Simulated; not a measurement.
# What a change does: single-point calculation on GdO

System: GdO (2 atoms in the cell).
Method of run 1: Kohn-Sham DFT of a periodic cell, LDA, built-in PAW, spin-polarised.

The structure derives from an entry of the Crystallography Open Database. Text and figures count atoms from 1; the logs count them from 0 in places.

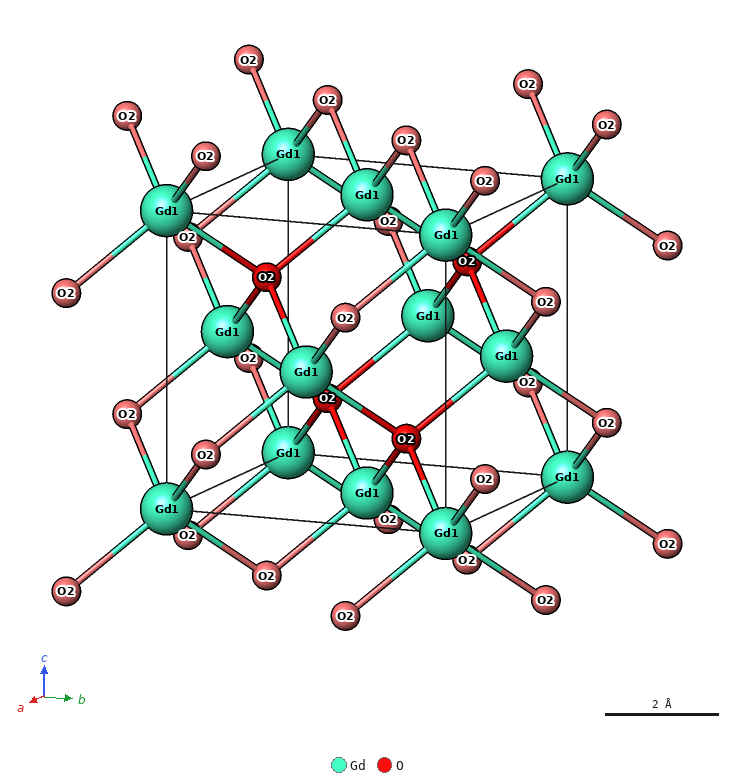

Fig. 1: The structure (ball-and-stick view of the cell 4 times as large as that of the calculation, set on its symmetry axes, seen slightly off an axis; neighbours outside the cell are drawn fainter; atoms are numbered from 1 in the order of the input). Near neighbours in the crystal (not all of them lie inside the picture): Gd has 4 O at 2.34 Å; O has 4 Gd at 2.34 Å.

Input, run 1:
```yaml
crystal:
  lattice:
    - [0.0, 2.7, 2.7]
    - [2.7, 0.0, 2.7]
    - [2.7, 2.7, 0.0]
  atoms:
    - { symbol: Gd, position: [0.0, 0.0, 0.0], spin: 7.0 }
    - { symbol: O, position: [0.75, 0.75, 0.75] }
hamiltonian:
  xc: lda
  pseudopotentials: { kind: paw }
magnetization:
  spin_polarized: true
kpoints:
  mp_grid: { grid: [9, 9, 9] }
scf:
  occupations: { method: fermi_dirac, width: 0.05 }
output:
  forces: true
  stress: true
  eigenvalues: true
```

Launched with:
```bash
dft run input.yaml --threads 2 --pin off --max-ram 5632MiB --backend cpu --events-out ev --progress --plain --runs-dir out
```

Hardware: 2 threads of Arm Neoverse V1, 24 GiB of memory available, shared host.

Output, shortened to warnings, some set-up lines, iterations and results (run 1):
```
Basis set: ecut = 420 eV, 749 PW (Γ)
Symmetry: 24 space group operations
k-points: 35 of 729 (time reversal used)
Initial density: superposition of atomic densities (chi_scale 0.1, normalization cell, long waves kept (reshape's long-wave potential 0.00 eV rms))
[...]
SCF iter   1: F=—  HF=-9685.898401 eV  |F-HF|=—  |Δ(HF+E_count)|=         —  Δρ=6.06e-2 (↑6.06e-2 ↓4.78e-2)  dr2=4.46e0  dr2_m=4.27e-2  M=6.769 μB ∫|m|=6.892 μB  β_m=0.30  …
SCF iter   2: F=—  HF=-9685.135667 eV  |F-HF|=—  |Δ(HF+E_count)|=   7.63e-1  Δρ=2.29e-2 (↑2.29e-2 ↓1.69e-2)  dr2=6.87e-1  dr2_m=2.08e-2  M=6.811 μB ∫|m|=6.911 μB  β_m=0.36  …
SCF iter   3: F=—  HF=-9685.027561 eV  |F-HF|=—  |Δ(HF+E_count)|=   1.08e-1  Δρ=1.07e-2 (↑1.07e-2 ↓9.96e-3)  dr2=2.14e-1  dr2_m=7.64e-3  M=6.810 μB ∫|m|=6.909 μB  β_m=0.68  …
SCF iter   4: F=—  HF=-9684.973089 eV  |F-HF|=—  |Δ(HF+E_count)|=   5.45e-2  Δρ=6.08e-3 (↑2.81e-3 ↓6.08e-3)  dr2=2.28e-2  dr2_m=1.76e-3  M=6.823 μB ∫|m|=6.929 μB  β_m=0.84  …
SCF iter   5: F=—  HF=-9685.004640 eV  |F-HF|=—  |Δ(HF+E_count)|=   3.16e-2  Δρ=4.03e-3 (↑2.31e-3 ↓4.03e-3)  dr2=6.81e-3  dr2_m=2.45e-3  M=6.856 μB ∫|m|=6.964 μB  β_m=0.92  …
[... 6 lines ...]
SCF iter  12: F=—  HF=-9685.016057 eV  |F-HF|=—  |Δ(HF+E_count)|=   5.86e-6  Δρ=2.96e-5 (↑2.32e-5 ↓2.96e-5)  dr2=1.11e-6  dr2_m=1.83e-8  M=7.011 μB ∫|m|=7.117 μB  β_m=1.00  …
SCF iter  13: F=—  HF=-9685.016057 eV  |F-HF|=—  |Δ(HF+E_count)|=   2.17e-8  Δρ=2.73e-5 (↑2.73e-5 ↓2.48e-5)  dr2=9.47e-7  dr2_m=1.37e-9  M=7.010 μB ∫|m|=7.117 μB  β_m=0.82  …
SCF iter  14: F=—  HF=-9685.016057 eV  |F-HF|=—  |Δ(HF+E_count)|=   2.15e-7  Δρ=7.48e-6 (↑6.16e-6 ↓7.48e-6)  dr2=5.78e-8  dr2_m=6.64e-9  M=7.011 μB ∫|m|=7.117 μB  β_m=0.91  …
SCF iter  15: F=-9685.016057 eV  HF=-9685.016057 eV  |F-HF|=2.95e-9  |Δ(HF+E_count)|=   7.07e-8  Δρ=2.33e-6 (↑2.33e-6 ↓2.10e-6)  dr2=7.33e-9  dr2_m=1.46e-10  M=7.010 μB …
SCF 1 converged in 15 iterations: F = -9685.016057 eV  dr2 = 7.33e-9
SCF converged after 15 iterations
Magnetization: 7.0097 μB (15.5049 up, 8.4951 down)
Absolute magnetization: 7.1161 μB (∫|ρ↑−ρ↓|, with the PAW one-centre terms)
Spin contamination: 0.1084 ħ² per cell (⟨S²⟩ above its minimum at these occupations)
Per-site moments (μB) at R_I (Å): [(6.674726439988657, 0.9645357934649184), (-0.045344991669449566, 0.9645357934649184)]
Free energy (F): -9685.016057 eV
Harris-Foulkes:  -9685.016057 eV  (|F-HF|=2.95e-9)
Internal energy: -9684.986723 eV  (E = F + TS)
E sigma→0 (E₀):  -9685.001390 eV
Entropy (-TS):   -0.029334 eV (-14.667 meV/atom)
Fermi energy:    12.150624 eV
--- Per-component energies (eV) ---
  E_band       = -25.426371
  E_kinetic    = 573.636179
  E_local      = -2507.571226  (includes V_loc(G=0)·N_el)
  E_nonlocal   = 353.421533
  E_hartree    = 1024.884968
  E_xc         = -302.284470
  E_vxc        = -343.761201  (∫ρ·V_xc dr)
  E_paw        = -6396.820627  (= ΣΔE_a)
  E_vpaw       = -150.924232  (= ΣTr[D̂ρ^β])
  E_aug_tail   = 0.002454  (compensation charges beyond the density's cutoff)
  E_ewald      = -2431.631488
  E_core_change = 1.375955  (= ΣΔE_core)
  E_smearing   = -0.029334  (= −TS)
  E_closure    = 0.000000  (closes the sum)
  Σ components = -9685.016057   (vs F -9685.016057, Δ=0.00e0)
--- Forces (eV/Å), atoms counted from 1 ---
  atom   1  Gd    -0.00000000     0.00000000     0.00000000
  atom   2  O      0.00000000    -0.00000000     0.00000000
  max |Σ_I F_I| component: 1.67e-16 eV/Å
--- Stress (GPa, compression-positive) ---
       -7.738361      -0.000000      -0.000000
       -0.000000      -7.738361       0.000000
       -0.000000       0.000000      -7.738361
  P = ⅓ Tr σ = -7.7384 GPa (-77.384 kbar)
```

Run 2 used a changed input.

The two runs side by side:

| quantity | run 1 | run 2 |
| --- | --- | --- |
| outcome | converged | converged |
| free energy per atom (eV) | −4842.5080 | −4958.9992 |
| energy per atom, smearing taken to zero (eV) | −4842.5007 | −4958.9980 |
| gap on the mesh (eV) | 0.00 | 0.00 |
| net moment of the cell (μB) | 7.01 | 7.94 |
| absolute moment of the cell (μB) | 7.12 | 7.94 |
| pressure (GPa) | −7.74 | −2.31 |
| largest force (eV/Å) | 0.000 | 0.000 |
| SCF iterations | 15 | 18 |
| irreducible k-points | 35 | 35 |
| plane waves at Γ | 749 | 965 |
| wall time (shared host) | 6 s | 12 s |

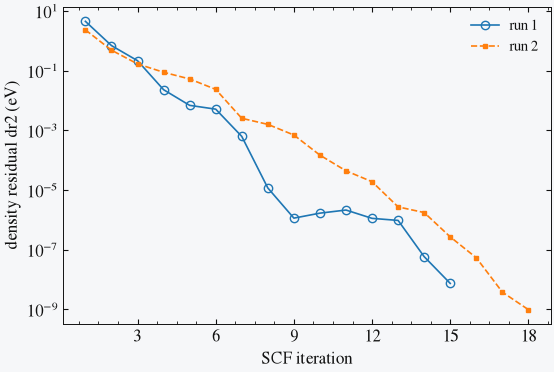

Fig. 2: Convergence of the two runs: density residual dr2 against the SCF iteration. Run 1 takes 15 iterations in all, and run 2 takes 18.

What was changed in the input?

The change (lines with − go, lines with + come):
```diff
-  xc: lda
+  xc: r2scan
```

The total energies belong to different methods, so their difference says nothing on which is more stable or more accurate. The net moment of the cell goes from 7.01 to 7.94 μB. The pressure goes from −7.74 to −2.31 GPa. The functional changes from LDA to r2SCAN. The SCF takes 18 iterations against 15. The default cutoff goes from 420 to 500 eV with the change. The plane waves at Γ go from 749 to 965. On the same kind of shared host run 2 took about 2.1 times as long.

Output, shortened to warnings, some set-up lines, iterations and results (run 2):
```
Basis set: ecut = 500 eV, 965 PW (Γ), exchange–correlation on 120×120×120 points (64 copies of the dense FFT grid, shifted against one another)
Symmetry: 24 space group operations
k-points: 35 of 729 (time reversal used)
Initial density: superposition of atomic densities (chi_scale 0.1, normalization cell, long waves kept (reshape's long-wave potential 0.00 eV rms))
[...]
SCF iter   1: F=—  HF=-9917.879789 eV  |F-HF|=—  |Δ(HF+E_count)|=         —  Δρ=5.33e-2 (↑5.33e-2 ↓3.61e-2)  dr2=2.31e0  dr2_τ=3.25e-2  dr2_m=1.58e-1  M=6.978 μB ∫|m|=7.107 …
SCF iter   2: F=—  HF=-9917.546049 eV  |F-HF|=—  |Δ(HF+E_count)|=   3.34e-1  Δρ=2.01e-2 (↑2.01e-2 ↓1.81e-2)  dr2=4.82e-1  dr2_τ=1.03e-2  dr2_m=9.46e-3  M=7.166 μB ∫|m|=7.267 …
SCF iter   3: F=—  HF=-9917.573197 eV  |F-HF|=—  |Δ(HF+E_count)|=   2.71e-2  Δρ=1.21e-2 (↑1.14e-2 ↓1.21e-2)  dr2=1.67e-1  dr2_τ=1.33e-3  dr2_m=4.77e-3  M=7.428 μB ∫|m|=7.480 …
SCF iter   4: F=—  HF=-9917.698969 eV  |F-HF|=—  |Δ(HF+E_count)|=   1.26e-1  Δρ=1.06e-2 (↑7.23e-3 ↓1.06e-2)  dr2=8.75e-2  dr2_τ=4.39e-4  dr2_m=3.48e-3  M=7.641 μB ∫|m|=7.652 …
SCF iter   5: F=—  HF=-9917.820818 eV  |F-HF|=—  |Δ(HF+E_count)|=   1.22e-1  Δρ=8.23e-3 (↑5.71e-3 ↓8.23e-3)  dr2=5.22e-2  dr2_τ=3.05e-4  dr2_m=1.63e-3  M=7.781 μB ∫|m|=7.783 …
[... 9 lines ...]
SCF iter  15: F=—  HF=-9917.998403 eV  |F-HF|=—  |Δ(HF+E_count)|=   2.23e-6  Δρ=1.86e-5 (↑1.86e-5 ↓1.86e-5)  dr2=2.66e-7  dr2_τ=5.31e-9  dr2_m=2.80e-9  M=7.939 μB ∫|m|=7.940 …
SCF iter  16: F=—  HF=-9917.998406 eV  |F-HF|=—  |Δ(HF+E_count)|=   2.29e-6  Δρ=8.57e-6 (↑8.57e-6 ↓7.63e-6)  dr2=5.30e-8  dr2_τ=8.77e-10  dr2_m=2.72e-9  M=7.939 μB ∫|m|=7.940 …
SCF iter  17: F=—  HF=-9917.998406 eV  |F-HF|=—  |Δ(HF+E_count)|=   2.62e-7  Δρ=2.43e-6 (↑2.43e-6 ↓2.36e-6)  dr2=3.74e-9  dr2_τ=9.69e-11  dr2_m=2.17e-10  M=7.939 μB …
SCF iter  18: F=-9917.998406 eV  HF=-9917.998406 eV  |F-HF|=7.98e-9  |Δ(HF+E_count)|=   1.08e-8  Δρ=1.34e-6 (↑1.34e-6 ↓1.31e-6)  dr2=9.66e-10  dr2_τ=3.22e-11  dr2_m=1.20e-11  …
SCF 1 converged in 18 iterations: F = -9917.998406 eV  dr2 = 9.66e-10
this state was not tested for a lower state beside it, because the mixer in use, unlike msr1, does not test its closes by its own steps (another_mixer; see scf.mixing.algorithm and scf.lower_state_search)
SCF converged after 18 iterations
Magnetization: 7.9386 μB (15.9693 up, 8.0307 down)
Absolute magnetization: 7.9401 μB (∫|ρ↑−ρ↓|, with the PAW one-centre terms)
Spin contamination: 0.0119 ħ² per cell (⟨S²⟩ above its minimum at these occupations)
Per-site moments (μB) at R_I (Å): [(7.027245686320155, 0.9645357934649184), (0.03918705299211919, 0.9645357934649184)]
Free energy (F): -9917.998406 eV
Harris-Foulkes:  -9917.998406 eV  (|F-HF|=7.98e-9)
Internal energy: -9917.993478 eV  (E = F + TS)
E sigma→0 (E₀):  -9917.995942 eV
Entropy (-TS):   -0.004927 eV (-2.464 meV/atom)
Fermi energy:    12.362538 eV
--- Per-component energies (eV) ---
  E_band       = -46.260881
  E_kinetic    = 579.910687
  E_local      = -2482.258576  (includes V_loc(G=0)·N_el)
  E_nonlocal   = 331.405675
  E_hartree    = 1012.243732
  E_xc         = -300.507924
  E_vxc        = -390.794722  (∫ρ·V_xc dr)
  E_paw        = -6627.464013  (= ΣΔE_a)
  E_vpaw       = -131.245014  (= ΣTr[D̂ρ^β])
  E_aug_tail   = 0.001043  (compensation charges beyond the density's cutoff)
  E_vtau       = 22.232940  (kinetic-family band-sum trace: ∫τ·v_τ [+ j·A + Jᵃ·Aᵃ] dr)
  E_ewald      = -2431.631488
  E_core_change = 0.307384  (= ΣΔE_core)
  E_smearing   = -0.004927  (= −TS)
  E_closure    = 0.000000  (closes the sum)
  Σ components = -9917.998406   (vs F -9917.998406, Δ=0.00e0)
--- Forces (eV/Å), atoms counted from 1 ---
  atom   1  Gd    -0.00000000     0.00000000    -0.00000000
  atom   2  O      0.00000000    -0.00000000     0.00000000
  max |Σ_I F_I| component: 1.67e-16 eV/Å
--- Stress (GPa, compression-positive) ---
       -2.314775      -0.000000      -0.000000
       -0.000000      -2.314775      -0.000000
       -0.000000      -0.000000      -2.314775
  P = ⅓ Tr σ = -2.3148 GPa (-23.148 kbar)
```

For run 1: The cell is under a tension of 7.7 GPa at this level, so it is not at its equilibrium volume. For run 2: Warnings: the state was not tested for a lower one. Points of doubt noted for this run: state may lie high.
